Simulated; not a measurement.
## Polarisability and absorbance of two-dimensional VCl2O (model structure)

A sheet has no bulk dielectric constant, so the results for VCl2O (model structure) are given per area. The structure is a model built here, which may or may not match a known phase.

Method: DFT, PBE+U, plane-wave PAW, default files, scalar-relativistic, independent-particle optical response without local fields.

## Step 1: The starting structure

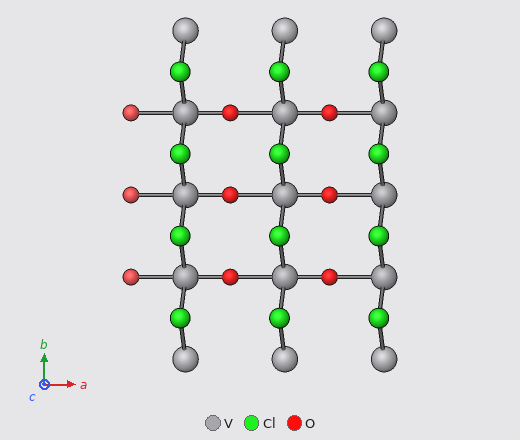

Start, viewed from above; vanadium grey, chlorine green, oxygen red. 2×3×1 cells are drawn. Some periodic images of atoms are drawn too.

The cell holds 4 atoms: 1 V, 2 Cl and 1 O. Its edges and angles: a = 4.640 Å, b = 3.836 Å, c = 30.004 Å, α = 90.0°, β = 90.0°, γ = 90.0°. All F replaced by Cl in a single layer of VOF2. Vacuum lies along c. The height across the vacuum is the one that the program set for its solve, not the one typed.

## Step 2: Relaxation

The structure was built or cut out here, so it is relaxed before any spectrum is computed.

This step: DFT, PBE+U, plane-wave PAW, default files, scalar-relativistic, relaxation.

Contents of input.yaml:

```yaml
crystal:
  lattice:
    - [4.63961734, 0.0, 0.0]
    - [0.0, 3.83557598, 0.0]
    - [0.0, 0.0, 18.49512141]
  atoms:
    - { symbol: V, position: [0.0538655, 0.50007296, 0.5], spin: 2.0 }
    - { symbol: Cl, position: [0.0, 0.0, 0.41613889] }
    - { symbol: Cl, position: [0.0, 0.00014593, 0.58386111] }
    - { symbol: O, position: [0.5044825, 0.50007296, 0.5] }
  periodic: [true, true, false]
magnetization:
  spin_polarized: true
kpoints:
  mp_grid: { grid: [6, 7, 1] }
scf:
  occupations: { method: fermi_dirac, width: 0.05 }
hamiltonian:
  xc: pbe
  pseudopotentials: { kind: paw }
  hubbard: [{ species: V, l: d, u_eff: 3.25 }]
output:
  forces: true
  stress: true
relax:
  f_tol: 0.02
  max_steps: 50
  cell: {}
```

Launch:

```
$ dft run input.yaml --threads 4 --pin off --max-ram 8192MiB --backend cpu --events-out ev --progress --plain --runs-dir out
```

Numbers of over 12 decimals in the logs are rounded to 6 here.

Output:

```text
Warning: crystal.periodic: the lattice vector that does not repeat stood 0.000° off the slab's normal, 18.495 Å along it as the deck builds it. The run solves the slab on a vector along the normal, 30.004 Å long, with every atom where it was (on the deck's vector they left 15.39 Å outside them, and the widest stretch free of ions among them is 1.55 Å). A fractional position that the run reports is one of the run's ce [...]
crystal.periodic: the lattice vector that does not repeat stood 0.000° off the slab's normal, 18.495 Å along it as the deck builds it. The run solves the slab on a vector along the normal, 30.004 Å long, with every atom where it was (on the deck's vector they left 15.39 Å outside them, and the widest stretch free of ions among them is 1.55 Å). A fractional position that the run reports is one of the run's cell, which [...]
V: projections on atomic orbitals take those of the free atom [Ne] 3s2 3p6 3d3 4s2, of charge +0.00 (hamiltonian.pseudopotentials.projection_atoms); the dataset's partial waves leave at most 5.8e-7 of an orbital's norm unspanned inside its sphere
Cl: projections on atomic orbitals take those of the free atom [Ne] 3s2 3p5, of charge +0.00 (hamiltonian.pseudopotentials.projection_atoms); the dataset's partial waves leave at most 2.1e-7 of an orbital's norm unspanned inside its sphere
O: projections on atomic orbitals take those of the free atom [He] 2s2 2p4, of charge +0.00 (hamiltonian.pseudopotentials.projection_atoms); the dataset's partial waves leave at most 1.9e-8 of an orbital's norm unspanned inside its sphere
Engine: dft, x86_64-unknown-linux-gnu
Pseudopotentials: kind: paw
Pseudopotential: V, paw, valence charge 13, recommended cutoff 420 eV (normal), V.paw
Pseudopotential: Cl, paw, valence charge 7, recommended cutoff 420 eV (normal), Cl.paw
Pseudopotential: O, paw, valence charge 6, recommended cutoff 420 eV (normal), O.paw
Functional definition: PBE
  parameter kappa = 0.804
  parameter beta = 0.066725
  exchange = pbe_x(kappa = kappa, mu = beta*pi^2/3)
  correlation = pbe_c(beta = beta)
Crystal: 4 atoms, lattice volume = 533.941 Å³
Basis set: ecut = 420 eV, 10415 PW (Γ), exchange–correlation on 64×54×432 points (8 copies of the dense FFT grid, shifted against one another)
Bands: 22, of which v1, the nominal top of the filled ones, is band 17 counted from 1 (16 counted from 0)
Symmetry: 2 space group operations
Space group: P2 (ITA 3), of the structure as read, at distance tolerance 8.1e-5 Å
Magnetic group: BNS 3.1 (UNI 8), of the structure as read, at distance tolerance 8.1e-5 Å
k-points: 16 of 42 (time reversal used)
Non-local potential: V, projectors of the file, l = 0: 3, l = 1: 2, l = 2: 3, l = 3: 1
Non-local potential: Cl, projectors of the file, l = 0: 2, l = 1: 2, l = 2: 2
Non-local potential: O, projectors of the file, l = 0: 2, l = 1: 2, l = 2: 1
PAW form: soft (Blöchl's): semilocal exchange-correlation on the pseudo side does not see the compensation charge
PAW one-centre angular grid: V, 590 points (default); XC on 64 Gauss nodes
PAW one-centre angular grid: Cl, 110 points (default); XC on 64 Gauss nodes
PAW one-centre angular grid: O, 110 points (default); XC on 64 Gauss nodes
Initial density: superposition of atomic densities (neutral atoms: chi_scale 0, normalization atom)
Starting moments: Σ|m| = 2 μB on 1 of 4 sites
Initial wavefunctions: pseudopotential atomic-orbital guess
Functional: x = pbe(κ = 0.804, μ = 0.219515), c = pbe(β = 0.066725)
SCF iter   1: F=—  HF=-5640.384632 eV  |F-HF|=—  |Δ(HF+E_count)|=         —  Δρ=3.41e-2 (↑3.41e-2 ↓2.41e-2)  dr2=2.36e1  dr2_m=4.95e-1  M=1.000 μB ∫|m|=1.532 μB  β_m=0.30  ethr=3.10e-3  ⟨swp⟩=11.5  Hψ=4619  notcnv=0
preconditioner: auto → none  [metal: Δε(μ)=0.038 eV  Ē_g=8.763 eV  σ=0.050 eV  W_gap=0.19  n_scr=48 (ndim 8)  ℏωp=7.7 eV  f_vac=0.789  D(μ)=3.66/eV (n_scr^D=10)  sad-step TF]
SCF iter   2: F=—  HF=-5637.800527 eV  |F-HF|=—  |Δ(HF+E_count)|=    2.58e0  Δρ=4.48e-2 (↑4.48e-2 ↓8.49e-3)  dr2=1.55e1  dr2_m=1.97e0  M=1.071 μB ∫|m|=3.928 μB  β_m=1.00  ethr=3.10e-3  ⟨swp⟩=3.6  Hψ=1928  notcnv=0  defer=16
SCF iter   3: F=—  HF=-5637.345147 eV  |F-HF|=—  |Δ(HF+E_count)|=   4.55e-1  Δρ=1.25e-2 (↑1.25e-2 ↓4.71e-3)  dr2=9.43e-1  dr2_m=2.65e-1  M=1.000 μB ∫|m|=3.047 μB  β_m=0.30  ethr=3.10e-3  ⟨swp⟩=3.5  Hψ=1800  notcnv=0  defer=16
SCF iter   4: F=—  HF=-5637.601119 eV  |F-HF|=—  |Δ(HF+E_count)|=   2.56e-1  Δρ=1.38e-2 (↑1.38e-2 ↓4.35e-3)  dr2=2.11e0  dr2_m=1.28e-1  M=1.000 μB ∫|m|=3.982 μB  β_m=1.00  ethr=2.86e-3  ⟨swp⟩=2.7  Hψ=1429  notcnv=0  defer=16
SCF iter   5: F=—  HF=-5637.562432 eV  |F-HF|=—  |Δ(HF+E_count)|=   3.87e-2  Δρ=3.95e-3 (↑1.44e-3 ↓3.95e-3)  dr2=1.08e-1  dr2_m=2.12e-2  M=1.000 μB ∫|m|=3.705 μB  β_m=0.30  ethr=2.86e-3  ⟨swp⟩=2.4  Hψ=1049  notcnv=0  defer=16
SCF iter   6: F=—  HF=-5637.661207 eV  |F-HF|=—  |Δ(HF+E_count)|=   9.88e-2  Δρ=6.79e-3 (↑6.79e-3 ↓2.12e-3)  dr2=1.70e-1  dr2_m=9.31e-2  M=1.000 μB ∫|m|=3.413 μB  β_m=0.30  ethr=3.28e-4  ⟨swp⟩=2.9  Hψ=1418  notcnv=0  defer=16
SCF iter   7: F=—  HF=-5637.700755 eV  |F-HF|=—  |Δ(HF+E_count)|=   3.95e-2  Δρ=2.84e-3 (↑2.84e-3 ↓1.34e-3)  dr2=1.59e-2  dr2_m=2.09e-2  M=1.000 μB ∫|m|=3.497 μB  β_m=1.00  ethr=3.28e-4  ⟨swp⟩=2.1  Hψ=918  notcnv=0  defer=16
SCF iter   8: F=—  HF=-5637.732545 eV  |F-HF|=—  |Δ(HF+E_count)|=   3.18e-2  Δρ=1.00e-3 (↑1.00e-3 ↓2.00e-4)  dr2=3.69e-3  dr2_m=1.51e-3  M=1.000 μB ∫|m|=3.530 μB  β_m=1.00  ethr=4.82e-5  ⟨swp⟩=2.0  Hψ=1309  notcnv=0  defer=16
SCF iter   9: F=—  HF=-5637.744688 eV  |F-HF|=—  |Δ(HF+E_count)|=   1.21e-2  Δρ=1.79e-3 (↑1.79e-3 ↓3.35e-4)  dr2=3.07e-2  dr2_m=2.98e-3  M=1.000 μB ∫|m|=3.593 μB  β_m=1.00  ethr=1.12e-5  ⟨swp⟩=2.2  Hψ=1146  notcnv=0  defer=16
SCF iter  10: F=—  HF=-5637.750615 eV  |F-HF|=—  |Δ(HF+E_count)|=   5.93e-3  Δρ=1.23e-3 (↑1.23e-3 ↓6.18e-4)  dr2=2.36e-2  dr2_m=5.64e-4  M=1.000 μB ∫|m|=3.605 μB  β_m=1.00  ethr=1.12e-5  ⟨swp⟩=2.6  Hψ=1272  notcnv=0  defer=16
SCF iter  11: F=—  HF=-5637.755008 eV  |F-HF|=—  |Δ(HF+E_count)|=   4.39e-3  Δρ=7.40e-4 (↑7.40e-4 ↓5.88e-4)  dr2=1.06e-2  dr2_m=1.69e-4  M=1.000 μB ∫|m|=3.594 μB  β_m=0.30  ethr=1.12e-5  ⟨swp⟩=1.6  Hψ=849  notcnv=0  defer=16
Mixer restart at iter 11: flushing history
spin-set hold released at iteration 11 (site moments contracting): the magnetisation degrees of freedom join the quasi-Newton model from the next iteration; the mixer history was flushed
[...]
SCF iter   1: F=—  HF=-5641.856452 eV  |F-HF|=—  |Δ(HF+E_count)|=         —  Δρ=3.67e-2 (↑3.67e-2 ↓2.63e-2)  dr2=1.36e1  dr2_m=7.99e-1  M=1.000 μB ∫|m|=1.538 μB  β_m=0.30  ethr=3.10e-3  ⟨swp⟩=12.1  Hψ=5094  notcnv=0
preconditioner: auto → none  [metal: Δε(μ)=0.004 eV  Ē_g=9.909 eV  σ=0.050 eV  W_gap=0.02  n_scr=32 (ndim 8)  ℏωp=8.9 eV  f_vac=0.776  D(μ)=2.45/eV (n_scr^D=10)  sad-step TF]
[...]
preconditioner: auto → Resta (q_TF=auto, 1.803 Å⁻¹)  ε∞=1.9  [insulator: Δε(μ)=0.924 eV  Ē_g=9.633 eV  σ=0.050 eV  W_gap=1.00  n_scr=32 (ndim 8)  ℏωp=9.3 eV  f_vac=0.775  D(μ)=0.00/eV (n_scr^D=0)  ε∞_Penn≈1.9  vacuum switching on, ρ_ref=6.7e-3 e/Å³]
spin=Collinear: Resta preconditioning applied to the charge; magnetization (m = ρ↑ − ρ↓) channel mixes plain (no charge-response kernel on spin).
SCF iter   3: F=—  HF=-5639.837980 eV  |F-HF|=—  |Δ(HF+E_count)|=   1.55e-1  Δρ=1.00e-2 (↑1.00e-2 ↓7.55e-3)  dr2=2.81e-1  dr2_m=1.77e-1  M=1.000 μB ∫|m|=1.869 μB  β_m=0.30  ethr=2.44e-3  ⟨swp⟩=2.7  Hψ=1257  notcnv=0  defer=22
SCF iter   4: F=—  HF=-5639.956215 eV  |F-HF|=—  |Δ(HF+E_count)|=   1.18e-1  Δρ=6.34e-3 (↑6.34e-3 ↓5.35e-3)  dr2=6.06e-2  dr2_m=9.29e-2  M=1.000 μB ∫|m|=1.871 μB  β_m=0.30  ethr=8.50e-4  ⟨swp⟩=3.0  Hψ=1465  notcnv=0  defer=24
SCF iter   5: F=—  HF=-5640.042457 eV  |F-HF|=—  |Δ(HF+E_count)|=   8.62e-2  Δρ=4.48e-3 (↑4.48e-3 ↓3.84e-3)  dr2=1.84e-2  dr2_m=5.87e-2  M=1.000 μB ∫|m|=1.795 μB  β_m=0.30  ethr=1.84e-4  ⟨swp⟩=3.2  Hψ=1557  notcnv=0  defer=24
SCF iter   6: F=—  HF=-5640.092965 eV  |F-HF|=—  |Δ(HF+E_count)|=   5.05e-2  Δρ=3.44e-3 (↑2.85e-3 ↓3.44e-3)  dr2=2.40e-2  dr2_m=3.09e-2  M=1.000 μB ∫|m|=1.786 μB  β_m=0.30  ethr=5.58e-5  ⟨swp⟩=2.4  Hψ=1407  notcnv=0  defer=24
SCF iter   7: F=—  HF=-5640.115860 eV  |F-HF|=—  |Δ(HF+E_count)|=   2.29e-2  Δρ=2.45e-3 (↑2.45e-3 ↓2.36e-3)  dr2=3.82e-4  dr2_m=2.09e-2  M=1.000 μB ∫|m|=1.733 μB  β_m=0.30  ethr=5.58e-5  ⟨swp⟩=2.6  Hψ=1344  notcnv=0  defer=24
Mixer restart at iter 7: flushing history
spin-set hold released at iteration 7 (site moments contracting): the magnetisation degrees of freedom join the quasi-Newton model from the next iteration; the mixer history was flushed
SCF iter   8: F=—  HF=-5640.130741 eV  |F-HF|=—  |Δ(HF+E_count)|=   1.49e-2  Δρ=1.91e-3 (↑1.91e-3 ↓1.91e-3)  dr2=1.29e-4  dr2_m=1.32e-2  M=1.000 μB ∫|m|=1.705 μB  β_m=0.64  ethr=1.16e-6  ⟨swp⟩=3.0  Hψ=1486  notcnv=0  defer=24
SCF iter   9: F=—  HF=-5640.154028 eV  |F-HF|=—  |Δ(HF+E_count)|=   2.33e-2  Δρ=1.58e-3 (↑1.58e-3 ↓1.25e-4)  dr2=1.17e-2  dr2_m=2.26e-3  M=1.000 μB ∫|m|=1.570 μB  β_m=0.64  ethr=3.91e-7  ⟨swp⟩=4.0  Hψ=2060  notcnv=0  defer=24
SCF iter  10: F=—  HF=-5640.153379 eV  |F-HF|=—  |Δ(HF+E_count)|=   6.49e-4  Δρ=8.07e-4 (↑2.27e-4 ↓8.07e-4)  dr2=1.79e-3  dr2_m=8.97e-4  M=1.000 μB ∫|m|=1.567 μB  β_m=0.82  ethr=3.91e-7  ⟨swp⟩=3.2  Hψ=1816  notcnv=0  defer=24
SCF iter  11: F=—  HF=-5640.154397 eV  |F-HF|=—  |Δ(HF+E_count)|=   1.02e-3  Δρ=2.34e-4 (↑2.34e-4 ↓1.60e-4)  dr2=4.77e-5  dr2_m=1.33e-4  M=1.000 μB ∫|m|=1.512 μB  β_m=0.91  ethr=3.91e-7  ⟨swp⟩=3.0  Hψ=1492  notcnv=0  defer=24
SCF iter  12: F=—  HF=-5640.154594 eV  |F-HF|=—  |Δ(HF+E_count)|=   1.97e-4  Δρ=1.23e-4 (↑9.51e-5 ↓1.23e-4)  dr2=1.52e-4  dr2_m=1.48e-5  M=1.000 μB ∫|m|=1.492 μB  β_m=0.73  ethr=1.44e-7  ⟨swp⟩=3.3  Hψ=1539  notcnv=0  defer=25
SCF iter  13: F=—  HF=-5640.154575 eV  |F-HF|=—  |Δ(HF+E_count)|=   1.86e-5  Δρ=4.99e-5 (↑4.99e-5 ↓1.79e-5)  dr2=9.28e-6  dr2_m=3.36e-6  M=1.000 μB ∫|m|=1.486 μB  β_m=0.76  ethr=1.44e-7  ⟨swp⟩=2.8  Hψ=1280  notcnv=0  defer=25
SCF iter  14: F=—  HF=-5640.154579 eV  |F-HF|=—  |Δ(HF+E_count)|=   3.75e-6  Δρ=1.62e-5 (↑1.62e-5 ↓1.24e-5)  dr2=9.63e-7  dr2_m=6.24e-7  M=1.000 μB ∫|m|=1.484 μB  β_m=0.78  ethr=2.81e-8  ⟨swp⟩=2.8  Hψ=1228  notcnv=0  defer=25
iter 15 did not close the SCF: its close was put off for a magnetic moment that had not settled (scf_convergence_deferred on its scf_iter line)
SCF iter  15: F=-5640.154580 eV  HF=-5640.154580 eV  |F-HF|=3.22e-8  |Δ(HF+E_count)|=   1.14e-6  Δρ=4.13e-6 (↑4.13e-6 ↓3.72e-6)  dr2=4.19e-8  dr2_m=4.70e-8  M=1.000 μB ∫|m|=1.483 μB  β_m=0.87  ethr=3.03e-10  ⟨swp⟩=2.2  Hψ=2500  notcnv=0
iter 16 met the thresholds in force, and the SCF goes on: an eigenvalue changes by 0.08 meV, over its tolerance of 0.06 meV (output.eigenvalues, Limitations)
SCF iter  16: F=-5640.154580 eV  HF=-5640.154580 eV  |F-HF|=1.11e-9  |Δ(HF+E_count)|=   1.09e-7  Δρ=8.79e-7 (↑8.79e-7 ↓7.67e-7)  dr2=3.54e-9  dr2_m=1.32e-9  M=1.000 μB ∫|m|=1.483 μB  β_m=0.83  ethr=1.27e-10  ⟨swp⟩=1.7  Hψ=2247  notcnv=0
SCF iter  17: F=-5640.154580 eV  HF=-5640.154580 eV  |F-HF|=4.55e-12  |Δ(HF+E_count)|=   1.86e-9  Δρ=1.93e-7 (↑1.93e-7 ↓1.32e-7)  dr2=1.35e-10  dr2_m=6.24e-11  M=1.000 μB ∫|m|=1.483 μB  ethr=1.07e-11  ⟨swp⟩=1.5  Hψ=2325  notcnv=0
SCF 1 converged in 17 iterations: F = -5640.154580 eV  dr2 = 1.35e-10
a single-point calculation of the run's input, under the relaxation's own `scf.mixing.negative_modes` where the relaxation goes by `scf.lower_state_search: light` itself or types `scf.max_iter`, was made at the relaxed geometry, from the atoms, in 17 SCF iterations in all. It converged +0.0 meV from the relaxation's final energy, with moments (0.77, -0.02, -0.02, -0.14 Bohr magnetons, atom by atom), which does not count as lower, and the relaxation's result stands. No further magnetic order was relaxed to its end, and one can end lower (see `relax.adjacent_minimum`).
SCF converged after 9 iterations
Magnetization: 1.0000 μB (17.0000 up, 16.0000 down)
Absolute magnetization: 1.4829 μB (∫|ρ↑−ρ↓|, with the PAW one-centre terms)
Spin contamination: 0.0323 ħ² per cell (⟨S²⟩ above its minimum at these occupations)
Per-site moments (μB) at R_I (Å): [(0.767075, 0.674148), (-0.024830, 0.996155), (-0.024830, 0.996155), (-0.136493, 0.674148)]
Free energy (F): -5640.154580 eV
Harris-Foulkes:  -5640.154580 eV  (|F-HF|=2.00e-11)
Internal energy: -5640.154580 eV  (E = F + TS)
E sigma→0 (E₀):  -5640.154580 eV
Fermi energy:    -6.688749 eV
--- Per-component energies (eV) ---
  E_band       = -734.581492
  E_kinetic    = 828.270760
  E_local      = -48331.234231  (includes V_loc(G=0)·N_el)
  E_nonlocal   = 56.708862
  E_hartree    = 23717.690439
  E_xc         = -416.347052
  E_vxc        = -500.543325  (∫ρ·V_xc dr)
  E_hubbard    = 2.706009  (on-site DFT+U / exact-exchange correction)
  E_vhub       = 0.011241  (the Hubbard potential's part of the band-sum identity)
  E_paw        = -2587.044354  (= ΣΔE_a)
  E_vpaw       = -223.178420  (= ΣTr[D̂ρ^β])
  E_aug_tail   = 0.002842  (compensation charges beyond the density's cutoff)
  E_ewald      = 21089.092145
  E_smearing   = -0.000000  (= −TS)
  E_closure    = -0.000000  (closes the sum)
  Σ components = -5640.154580   (vs F -5640.154580, Δ=0.00e0)
--- Forces (eV/Å), atoms counted from 1 ---
  atom   1  V      0.00105903    -0.00000000     0.00000000
  atom   2  Cl     0.00021965    -0.00000127     0.00058222
  atom   3  Cl     0.00021965     0.00000127    -0.00058222
  atom   4  O     -0.00148688    -0.00000000    -0.00000000
  max |Σ_I F_I| component: 1.14e-5 eV/Å
--- 2D stress c σ (N/m, compression-positive) ---
        0.003629       0.000000      -0.000000
        0.000000      -0.002836       0.000000
       -0.000000       0.000000      -0.000000
  P = ½ c Tr σ = 0.0004 N/m
--- Relaxed structure (12 steps of the walk, 11 accepted, 2 SCFs on fresh bases) ---
  F+E_penalty+E_count = -5640.15458008 eV   max|allowed force component| = 1.490e-3 eV/Å   (the final SCF, on the basis selected at the relaxed cell)
  cell:  # Å, volume = 396.6276 Å³
    - [3.779295, 1.4088024159681332e-16, 0]
    - [1.1646582705575758e-16, 3.497774, 0]
    - [0, 0, 30.004086]
  atoms:
    - { symbol: V, position: [0.067928, 0.5000729625, 0.308210] }
    - { symbol: Cl, position: [-0.00497191, 7.302841044181558e-5, 0.253472] }
    - { symbol: Cl, position: [-0.00497191, 7.289658955820636e-5, 0.362948] }
    - { symbol: O, position: [0.500363, 0.5000729625, 0.308210] }
```

The job ended after 3.3 min (4 threads of Intel Xeon Platinum 8488C (Sapphire Rapids), shared host; peak memory 1.2 GiB).

With the open boundary the program solves in a cell lengthened to 30.0 Å along the normal; volumes below are of that cell.

Step by step:

| step | energy less that of the first step (eV) | largest force component (eV/Å) | volume (Å³) |
| --- | --- | --- | --- |
| 1 | 0.0000 | 2.6250 | 533.94 |
| 2 | -0.9875 | 4.1152 | 491.53 |
| 3 | -1.8273 | 3.5823 | 452.83 |
| 4 | -1.5590 | 10.0456 | 443.84 |
| 5 | -2.1803 | 2.1928 | 435.57 |
| 6 | -2.2786 | 1.4225 | 419.56 |
| 7 | -2.3506 | 0.1654 | 399.51 |
| 8 | -2.3524 | 0.0801 | 397.28 |
| 9 | -2.3526 | 0.0245 | 397.86 |
| 10 | -2.3526 | 0.0048 | 397.97 |
| 11* | -2.3456 | 0.0036 | 397.97 |
| 12 | -2.3460 | 0.0432 | 395.95 |
| 13 | -2.3460 | 0.0017 | 396.63 |
| 14* | -2.3457 | 0.0015 | 396.63 |
| 14* | -2.3457 | 0.0015 | 396.63 |

Relaxation steps marked * repeat the geometry before them on a plane-wave basis chosen anew for their cell, so energy and pressure can jump there. Relaxation step 4 was tried and not accepted.

The run keeps the 2 symmetry operations that it works with, so distortions that break them were not tested.

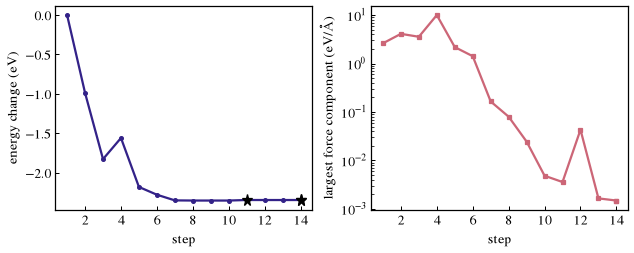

Energy and largest force along the relaxation. Stars mark steps on a basis chosen anew.

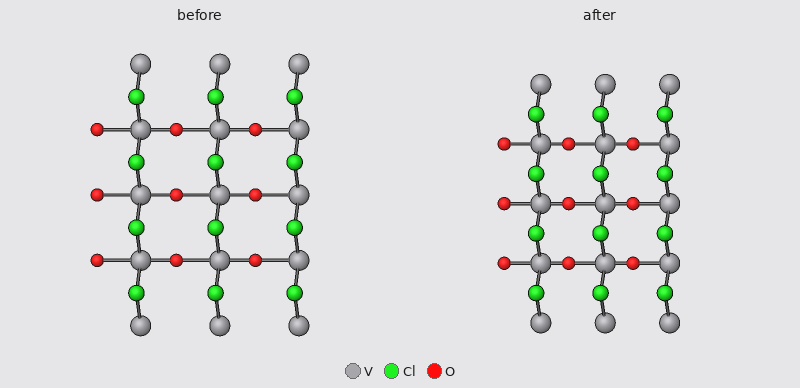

The structure before and after the relaxation, drawn at the same scale.

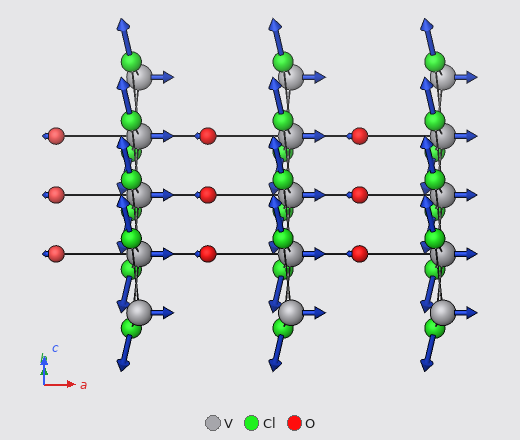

Displacements in the relaxation, exaggerated, measured against the changing cell; the longest in the cell stands for 0.09 Å. 2×3×1 cells are drawn. Some periodic images of atoms are drawn too.

| cell as run | before | after | change |
| --- | --- | --- | --- |
| a (Å) | 4.640 | 3.779 | -18.5 % |
| b (Å) | 3.836 | 3.498 | -8.8 % |

The atoms that moved most (Å, along periodic axes as changes of fractional coordinates times the final cell, across vacuum about the mean position):

| atom | dx | dy | dz | length |
| --- | --- | --- | --- | --- |
| Cl3 | -0.019 | 0.000 | 0.091 | 0.093 |
| Cl2 | -0.019 | 0.000 | -0.091 | 0.093 |
| V1 | 0.053 | 0.000 | 0.000 | 0.053 |
| O4 | -0.016 | 0.000 | 0.000 | 0.016 |

Final coordinates:

```xyz
4
Lattice="3.7793 0.0000 0.0000 0.0000 3.4978 0.0000 0.0000 0.0000 30.0041" Properties=species:S:1:pos:R:3
V     0.2567    1.7491    9.2476
Cl   -0.0188    0.0003    7.6052
Cl   -0.0188    0.0003   10.8899
O     1.8910    1.7491    9.2476
```

The relaxation ends with a largest force component of 0.0015 eV/Å.

(Continued in part 2 of 2.)

[Logs are printed without paths, hosts, clocks, repeated set-up lines and the standing remarks that a program may print on its own settings, such as how far it seeks lower states.]

[Hosts, paths, dates, database ids (printed as entryN), source tags and the programs' standing remarks are cut or masked in the printed files.]
